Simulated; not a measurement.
# Preparing HfO2 (P2_1/c) as a host crystal

Before any defect goes in: HfO2 (P2_1/c) at rest, and how it screens a charge.

Main program and level: unnamed code; plane-wave PAW DFT, r2SCAN; relaxation of the host's cell and atoms; PAW set soft_1, in the first sound run; inputs show where later runs differ.

### 1. The starting structure

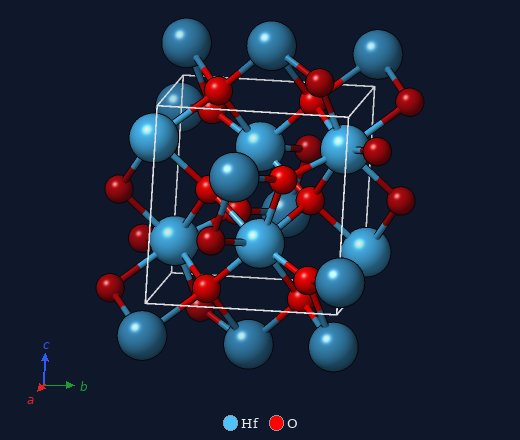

The cell as given, slightly off an axis (hafnium blue, oxygen red). Some periodic images of atoms are drawn too.

### 2. Host cell relaxation

Cell and atoms are relaxed together, until forces and stress fall under their thresholds.

cell/input.yaml

```yaml
crystal:
  lattice:
    - [5.094175, 0.0, 0.0]
    - [0.0, 5.1506447, 0.0]
    - [-0.876169, 0.0, 5.2029535]
  atoms:
    - { symbol: Hf, position: [0.27613578, 0.45806468, 0.70790733] }
    - { symbol: Hf, position: [0.72386422, 0.95806468, 0.79209267] }
    - { symbol: Hf, position: [0.72386422, 0.54193532, 0.29209267] }
    - { symbol: Hf, position: [0.27613578, 0.04193532, 0.20790733] }
    - { symbol: O, position: [0.44799782, 0.74252595, 0.97857799] }
    - { symbol: O, position: [0.55200218, 0.24252595, 0.52142201] }
    - { symbol: O, position: [0.55200218, 0.25747405, 0.02142201] }
    - { symbol: O, position: [0.44799782, 0.75747405, 0.47857799] }
    - { symbol: O, position: [0.06836078, 0.33075888, 0.34625278] }
    - { symbol: O, position: [0.93163922, 0.83075888, 0.15374722] }
    - { symbol: O, position: [0.93163922, 0.66924112, 0.65374722] }
    - { symbol: O, position: [0.06836078, 0.16924112, 0.84625278] }
basis:
  ecutwfc: 500
  xc_grid: 2
hamiltonian:
  xc: r2scan
  pseudopotentials: { kind: paw, paw: { folder: soft_1 } }
kpoints:
  mp_grid: { grid: [6, 6, 6] }
scf:
  occupations: { method: fixed }
  max_iter: 100
relax:
  f_tol: 0.005
  max_steps: 60
  cell: {}
output:
  forces: true
  stress: true
checkpoint:
  write: "../cell.run"
  compress: false
  write_wavefunctions: false
  write_every: 100000
```

Run with:

```console
$ dft run input.yaml --threads 32 --pin off --max-ram 56524MiB --backend cuda --events-out ev --progress --plain --runs-dir out --max-vram 78GiB
```

Numbers of over 12 decimals in the logs are rounded to 6 here.

The log of the run:

```text
Engine: dft, aarch64-unknown-linux-gnu
[...]
Pseudopotential: Hf, paw, valence charge 26, recommended cutoff 500 eV (meta_gga), soft_1/Hf.paw
Pseudopotential: O, paw, valence charge 6, recommended cutoff 500 eV (meta_gga), soft_1/O.paw
Functional definition: r2SCAN
[...]
Crystal: 12 atoms, lattice volume = 136.517 Å³
Basis set: ecut = 500 eV, 3489 PW (Γ), exchange–correlation on 80×80×80 points (8 copies of the dense FFT grid, shifted against one another)
Bands: 92, of which v1, the nominal top of the filled ones, is band 76 counted from 1 (75 counted from 0)
[...]
Space group: P21/c (ITA 14), of the structure as read, at distance tolerance 5.1e-5 Å
k-points: 80 of 216
[...]
relax step   1: F+E_penalty+E_count = -67508.61004110 eV  Δ(F+E_penalty+E_count) = +0.000e0 eV  max|allowed force component| = 8.328e-2 eV/Å  Δτ_max = 0.0000 Å  P = +3.856 GPa  Ω = 136.517 Å³  (11 SCF [...]
[...]
Crystal: 12 atoms, lattice volume = 138.987 Å³
Basis set: ecut = 500 eV, 3559 PW (Γ), exchange–correlation on 80×80×80 points (8 copies of the dense FFT grid, shifted against one another)
[...]
SCF iter   2: F=—  HF=-67508.632795 eV  |F-HF|=—  |Δ(HF+E_count)|=   3.07e-2  Δρ=1.44e-3  dr2=3.28e-3  dr2_τ=1.05e-4  ethr=5.69e-6  ⟨swp⟩=2.9  Hψ=12931  notcnv=0  defer=1120
[...]
SCF iter   7: F=-67508.631642 eV  HF=-67508.631642 eV  |F-HF|=3.00e-7  |Δ(HF+E_count)|=   8.98e-7  Δρ=2.46e-5  dr2=7.84e-7  dr2_τ=1.10e-7  ethr=7.89e-10  ⟨swp⟩=4.0  Hψ=29455  notcnv=0
SCF 2 converged in 7 iterations: F = -67508.631642 eV  dr2 = 7.84e-7
[...]
relax step   7: F+E_penalty+E_count = -67508.63475212 eV  Δ(F+E_penalty+E_count) = -1.167e-3 eV  max|allowed force component| = 1.858e-3 eV/Å  Δτ_max = 0.0000 Å  P = -0.010 GPa  Ω = 138.457 Å³  stress [...]
[...]
--- Relaxed structure (6 steps of the walk, 6 accepted, 1 SCFs on fresh bases) ---
[...]
```

Elapsed: 7.3 s, on 1 × NVIDIA GB200 with 32 threads of Arm Neoverse V2, shared host; peak memory 1.1 GiB; 32 s of CPU time.

The steps of the relaxation:

```
step  energy less that of the first step (eV)  largest force component (eV/Å)  pressure (GPa)  volume (Å³)
   1                                   0.0000                          0.0833            3.86       136.52
   2                                  -0.0216                          0.0283           -0.76       138.99
   3                                  -0.0230                          0.0221           -0.06       138.56
   4                                  -0.0232                          0.0074            0.05       138.51
   5                                  -0.0234                          0.0062            0.03       138.50
   6                                  -0.0235                          0.0018            0.00       138.46
   7                                  -0.0247                          0.0019           -0.01       138.46
```

The log counts 1 steps on a newly chosen plane-wave basis, not all of them marked here; energy and pressure can jump at such steps.

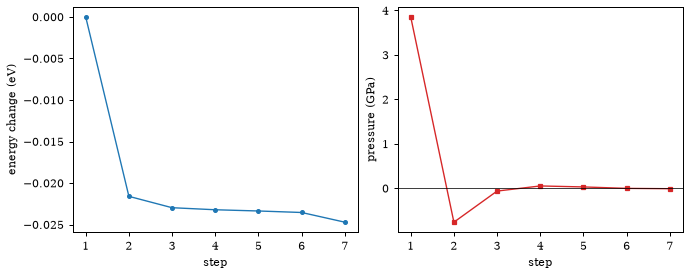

Energy and pressure along the relaxation.

```
     cell as run  before  after  change
           a (Å)   5.094  5.115  +0.4 %
           b (Å)   5.151  5.181  +0.6 %
           c (Å)   5.276  5.297  +0.4 %
           β (°)   99.56  99.46  -0.1 %
volume (Å³/atom)   11.38  11.54  +1.4 %
```

The atoms that moved most (Å, as changes of fractional coordinates times the final cell):

```
atom      dx      dy      dz  length
 O11  -0.010  -0.014   0.010   0.020
  O9   0.010   0.014  -0.010   0.020
 O12   0.010  -0.014  -0.010   0.020
 O10  -0.010   0.014   0.010   0.020
```

This step gave:

* pressure: -0.01023 GPa

The relaxation ends with a largest force component of 0.0019 eV/Å and a pressure of -0.01 GPa.

### 3. Dielectric tensors of the host

The response to a uniform electric field gives the electronic dielectric tensor.

This step: plane-wave PAW DFPT, PBEsol; dielectric tensors, Born charges and zone-centre modes of the host; PAW set soft_1.

eps/input.yaml

```yaml
crystal:
  lattice:
    - [5.1147252449, 0.0, 0.0043909604]
    - [0.0, 5.1813143374, 0.0]
    - [-0.8752188019, 0.0, 5.2238375711]
  atoms:
    - { symbol: Hf, position: [0.2761773384, 0.4581728403, 0.7082614185] }
    - { symbol: Hf, position: [0.7238226616, 0.9581728403, 0.7917385815] }
    - { symbol: Hf, position: [0.7238226616, 0.5418271597, 0.2917385815] }
    - { symbol: Hf, position: [0.2761773384, 0.0418271597, 0.2082614185] }
    - { symbol: O, position: [0.4479969725, 0.7423715742, 0.9784219222] }
    - { symbol: O, position: [0.5520030275, 0.2423715742, 0.5215780778] }
    - { symbol: O, position: [0.5520030275, 0.2576284258, 0.0215780778] }
    - { symbol: O, position: [0.4479969725, 0.7576284258, 0.4784219222] }
    - { symbol: O, position: [0.0699426689, 0.3334753591, 0.3442632163] }
    - { symbol: O, position: [0.9300573311, 0.8334753591, 0.1557367837] }
    - { symbol: O, position: [0.9300573311, 0.6665246409, 0.6557367837] }
    - { symbol: O, position: [0.0699426689, 0.1665246409, 0.8442632163] }
basis:
  ecutwfc: 420
hamiltonian:
  xc: pbesol
  pseudopotentials: { kind: paw, paw: { folder: soft_1 }, xc_functional: pbe }
kpoints:
  mp_grid: { grid: [5, 5, 5] }
scf:
  occupations: { method: fixed }
  max_iter: 100
phonons:
  method: dfpt
  dielectric: true
  rigid_motions: translations
```

The log of the run:

```text
[...]
Crystal: 12 atoms, lattice volume = 138.457 Å³
Basis set: ecut = 420 eV, 2703 PW (Γ), exchange–correlation on 72×72×72 points (8 copies of the dense FFT grid, shifted against one another)
Bands: 92, of which v1, the nominal top of the filled ones, is band 76 counted from 1 (75 counted from 0)
[...]
k-points: 63 of 125 (irreducible under 1 space group operation, time reversal used)
[...]
SCF iter   1: F=—  HF=-66907.247310 eV  |F-HF|=—  |Δ(HF+E_count)|=         —  Δρ=9.31e-2  dr2=9.73e0  ethr=3.10e-3  ⟨swp⟩=4.0  Hψ=16602  notcnv=0  defer=739
[...]
SCF iter   2: F=—  HF=-66905.007605 eV  |F-HF|=—  |Δ(HF+E_count)|=    2.24e0  Δρ=4.13e-2  dr2=2.20e0  ethr=3.10e-3  ⟨swp⟩=2.0  Hψ=11534  notcnv=0  defer=739
[...]
SCF iter  14: F=-66904.251193 eV  HF=-66904.251193 eV  |F-HF|=1.46e-11  |Δ(HF+E_count)|=  2.91e-11  Δρ=1.45e-7  dr2=2.06e-11  ethr=1.00e-12  ⟨swp⟩=14.7  Hψ=42076  notcnv=0
SCF 1 converged in 14 iterations: F = -66904.251193 eV  dr2 = 2.06e-11
[...]
SCF 1 converged in 5 iterations: F = -66903.964366 eV  dr2 = 8.75e-8
[...]
SCF converged after 14 iterations
[...]
```

The job ended after 21 s (1 × NVIDIA GB200 with 32 threads; peak memory 4.2 GiB).

Electronic dielectric tensor:

```
5.04 0.00 0.14
0.00 5.06 0.00
0.14 0.00 4.74
```

Static dielectric tensor:

```
21.35  0.00  1.58
 0.00 19.46  0.00
 1.58  0.00 15.71
```

The principal values of the electronic dielectric tensor are 4.68, 5.06 and 5.09. The principal values of the static dielectric tensor are 15.30, 19.46 and 21.76.

### 4. Primitive cell on a dense mesh

A dense mesh gives the host's converged energy, against which the supercell's sampling is tested.

This step: plane-wave PAW DFT, r2SCAN; single point of the host's primitive cell on a dense mesh; PAW set soft_1.

dense/input.yaml, as its differences from eps/input.yaml of step 3:

```diff
@@ -19,14 +19,11 @@
 basis:
-  ecutwfc: 420
+  ecutwfc: 500
+  xc_grid: 2
 hamiltonian:
-  xc: pbesol
-  pseudopotentials: { kind: paw, paw: { folder: soft_1 }, xc_functional: pbe }
+  xc: r2scan
+  pseudopotentials: { kind: paw, paw: { folder: soft_1 } }
 kpoints:
-  mp_grid: { grid: [5, 5, 5] }
+  mp_grid: { grid: [6, 6, 6] }
 scf:
-  occupations: { method: fixed }
-  max_iter: 100
-phonons:
-  method: dfpt
-  dielectric: true
-  rigid_motions: translations
+  occupations: { method: fermi_dirac, width: 0.01 }
+  max_iter: 80
```

The log of the run:

```text
[...]
Crystal: 12 atoms, lattice volume = 138.457 Å³
Basis set: ecut = 500 eV, 3535 PW (Γ), exchange–correlation on 80×80×80 points (8 copies of the dense FFT grid, shifted against one another)
Bands: 88, of which v1, the nominal top of the filled ones, is band 76 counted from 1 (75 counted from 0)
[...]
k-points: 80 of 216
[...]
SCF iter   2: F=—  HF=-67508.857997 eV  |F-HF|=—  |Δ(HF+E_count)|=   9.43e-1  Δρ=4.47e-2  dr2=2.39e0  dr2_τ=1.63e-1  ethr=3.10e-3  ⟨swp⟩=2.3  Hψ=14787  notcnv=0  defer=482
[...]
SCF iter  10: F=—  HF=-67508.634752 eV  |F-HF|=—  |Δ(HF+E_count)|=   2.31e-7  Δρ=1.08e-5  dr2=1.44e-7  dr2_τ=1.77e-8  ethr=3.95e-9  ⟨swp⟩=2.0  Hψ=11530  notcnv=0  defer=482
SCF iter  11: F=-67508.634752 eV  HF=-67508.634752 eV  |F-HF|=1.09e-9  |Δ(HF+E_count)|=   7.72e-8  Δρ=2.44e-6  dr2=7.72e-9  dr2_τ=2.63e-10  ethr=9.11e-11  ⟨swp⟩=3.0  Hψ=14066  notcnv=0
SCF 1 converged in 11 iterations: F = -67508.634752 eV  dr2 = 7.72e-9
[...]
SCF converged after 11 iterations
Free energy (F): -67508.634752 eV
[...]
Fermi energy:    14.892710 eV
[...]
```

Elapsed: 2.4 s, on 1 × NVIDIA GB200 with 32 threads; peak memory 1.1 GiB; 5.2 s of CPU time.

### 5. Self-consistent run

This step: plane-wave PAW DFT, r2SCAN; single point of the defect-free supercell, a test of its k-points; PAW set soft_1.

System of this step: HfO2 (P2_1/c). The cell holds 96 atoms: 32 Hf and 64 O. Its edges and angles: a = 10.229 Å, b = 10.363 Å, c = 10.593 Å, α = 90.0°, β = 99.5°, γ = 90.0°.

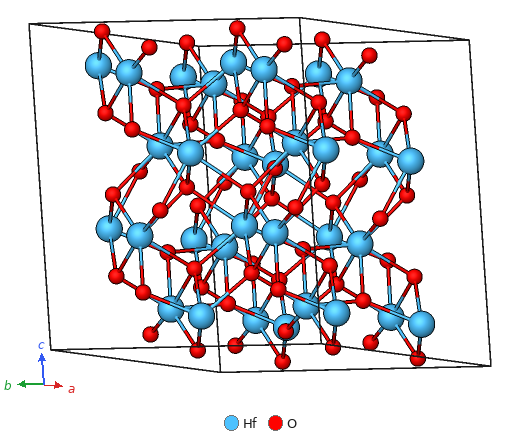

The cell of this step (hafnium blue, oxygen red).

pristine.sampling/input.yaml

```yaml
crystal:
  lattice:
    - [10.2294504898, 0.0, 0.0087819208]
    - [0.0, 10.3626286749, 0.0]
    - [-1.7504376039, 0.0, 10.4476751421]
  atoms:
    - { symbol: Hf, position: [0.1380886692, 0.2290864202, 0.3541307092] }
    - { symbol: Hf, position: [0.3619113308, 0.4790864202, 0.3958692908] }
    - { symbol: Hf, position: [0.3619113308, 0.2709135798, 0.1458692908] }
    - { symbol: Hf, position: [0.1380886692, 0.0209135798, 0.1041307092] }
    - { symbol: O, position: [0.2239984862, 0.3711857871, 0.4892109611] }
    - { symbol: O, position: [0.2760015138, 0.1211857871, 0.2607890389] }
    - { symbol: O, position: [0.2760015138, 0.1288142129, 0.0107890389] }
    - { symbol: O, position: [0.2239984862, 0.3788142129, 0.2392109611] }
    - { symbol: O, position: [0.0349713344, 0.1667376796, 0.1721316082] }
    - { symbol: O, position: [0.4650286656, 0.4167376796, 0.0778683918] }
    - { symbol: O, position: [0.4650286656, 0.3332623204, 0.3278683918] }
    - { symbol: O, position: [0.0349713344, 0.0832623204, 0.4221316082] }
    - { symbol: Hf, position: [0.1380886692, 0.2290864202, 0.8541307092] }
    - { symbol: Hf, position: [0.3619113308, 0.4790864202, 0.8958692908] }
    - { symbol: Hf, position: [0.3619113308, 0.2709135798, 0.6458692908] }
    - { symbol: Hf, position: [0.1380886692, 0.0209135798, 0.6041307092] }
    - { symbol: O, position: [0.2239984862, 0.3711857871, 0.9892109611] }
    - { symbol: O, position: [0.2760015138, 0.1211857871, 0.7607890389] }
    - { symbol: O, position: [0.2760015138, 0.1288142129, 0.5107890389] }
    - { symbol: O, position: [0.2239984862, 0.3788142129, 0.7392109611] }
    - { symbol: O, position: [0.0349713344, 0.1667376796, 0.6721316081] }
    - { symbol: O, position: [0.4650286656, 0.4167376796, 0.5778683919] }
    - { symbol: O, position: [0.4650286656, 0.3332623204, 0.8278683919] }
    - { symbol: O, position: [0.0349713344, 0.0832623204, 0.9221316082] }
    - { symbol: Hf, position: [0.1380886692, 0.7290864202, 0.3541307092] }
    - { symbol: Hf, position: [0.3619113308, 0.9790864202, 0.3958692908] }
    - { symbol: Hf, position: [0.3619113308, 0.7709135798, 0.1458692908] }
    - { symbol: Hf, position: [0.1380886692, 0.5209135798, 0.1041307092] }
    - { symbol: O, position: [0.2239984862, 0.8711857871, 0.4892109611] }
    - { symbol: O, position: [0.2760015138, 0.6211857871, 0.2607890389] }
[... 60 atom lines left out ...]
    - { symbol: O, position: [0.7760015138, 0.6288142129, 0.5107890389] }
    - { symbol: O, position: [0.7239984862, 0.8788142129, 0.7392109611] }
    - { symbol: O, position: [0.5349713344, 0.6667376796, 0.6721316081] }
    - { symbol: O, position: [0.9650286656, 0.9167376796, 0.5778683919] }
    - { symbol: O, position: [0.9650286656, 0.8332623204, 0.8278683919] }
    - { symbol: O, position: [0.5349713344, 0.5832623204, 0.9221316082] }
basis:
  ecutwfc: 500
  xc_grid: 2
hamiltonian:
  xc: r2scan
  pseudopotentials: { kind: paw, paw: { folder: soft_1 } }
kpoints:
  mp_grid: { grid: [1, 1, 1], shift: [0.25, 0.25, 0.25] }
scf:
  occupations: { method: fermi_dirac, width: 0.01 }
  max_iter: 80
```

The log of the run:

```text
[...]
Crystal: 96 atoms, lattice volume = 1107.655 Å³
Basis set: ecut = 500 eV, 28081 PW (Γ), exchange–correlation on 150×160×160 points (8 copies of the dense FFT grid, shifted against one another)
Bands: 704, of which v1, the nominal top of the filled ones, is band 608 counted from 1 (607 counted from 0)
[...]
k-points: 1
[...]
SCF iter   2: F=—  HF=-540070.864401 eV  |F-HF|=—  |Δ(HF+E_count)|=    7.55e0  Δρ=4.47e-2  dr2=1.91e1  dr2_τ=1.31e0  ethr=3.10e-3  ⟨swp⟩=3.0  Hψ=1431  notcnv=0  defer=88
[...]
SCF iter  10: F=—  HF=-540069.086994 eV  |F-HF|=—  |Δ(HF+E_count)|=   2.42e-6  Δρ=1.16e-5  dr2=1.26e-6  dr2_τ=1.90e-7  ethr=3.87e-9  ⟨swp⟩=2.0  Hψ=1222  notcnv=0  defer=88
SCF iter  11: F=-540069.086995 eV  HF=-540069.086995 eV  |F-HF|=3.78e-7  |Δ(HF+E_count)|=   6.38e-7  Δρ=4.08e-6  dr2=1.41e-7  dr2_τ=2.02e-8  ethr=8.22e-11  ⟨swp⟩=3.0  Hψ=1732  notcnv=0
SCF 1 converged in 11 iterations: F = -540069.086995 eV  dr2 = 1.41e-7
[...]
SCF converged after 11 iterations
Free energy (F): -540069.086995 eV
[...]
Fermi energy:    14.934947 eV
[...]
```

The job ended after 1.7 s (1 × NVIDIA GB200 with 32 threads; peak memory 1.5 GiB).

Numbers from this step:

- energy over dense mesh: -9.35e-5 eV/atom

(Continued in part 2 of 2.)

[Logs are printed without paths, hosts, clocks, repeated set-up lines and the standing remarks that a program may print on its own settings, such as how far it seeks lower states.]

[Hosts, paths, dates, database ids (printed as entryN), source tags and the programs' standing remarks are cut or masked in the printed files.]

[Runs of the host that timed out are not shown.]

[For some hosts the program warned that the k-mesh of the response run may be too coarse for force constants and the static dielectric constant; such warnings are not always shown.]
